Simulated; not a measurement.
# RbCl: band edges and thermopower

RbCl (space group Pm3̄m, No. 221); a = 3.785 Å. Bands from Quantum ESPRESSO (LDA, 18 × 18 × 18 k-points) were interpolated to a fine mesh. The Boltzmann equation is solved for rigid bands with a constant relaxation time τ. The cell was relaxed with the same functional.

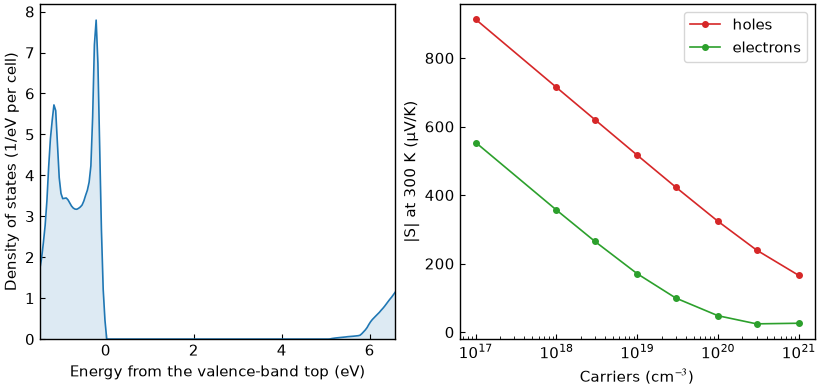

The computed gap is 5.10 eV; gaps from LDA are as a rule too small. Within 0.3 eV of the edges of the gap the cell has 1.4 states below and 0.0086 above, both spins counted. Where an edge holds more states, the same number of carriers leaves the Fermi level further out of the band, so |S| is larger for holes: 323 against 48 µV/K for electrons at 10²⁰ cm⁻³. A crystal with so wide a gap can hardly be doped like this; the curves show what its bands alone would give. This is not the usual form of RbCl, which has the space group Fm3̄m.

Wall times in the study that this comes from, which may hold more runs than are used here (Quantum ESPRESSO's pw.x, LDA, RbCl, 2 atoms, cutoff 56 Ry), all on 4 MPI ranks of Arm Neoverse V2, shared host:

| run | k-mesh | dense mesh | runs | wall time |
| --- | --- | --- | --- | --- |
| SCF | 4×4×4 | – | 1 | 1.7 s |
| cell relaxation | 6×6×6 | – | 1 | 14 s |
| SCF | 6×6×6 | – | 1 | 2.6 s |
| states at fixed density | 18×18×18 | 18×18×18 | 1 | 20 s |
| bands at fixed density | – | – | 2 | 5.3 to 16 s each |

Each time is that of one step. Some steps read the files of earlier runs, which need not all be listed here.

[This study's Quantum ESPRESSO runs used version 7.5.]
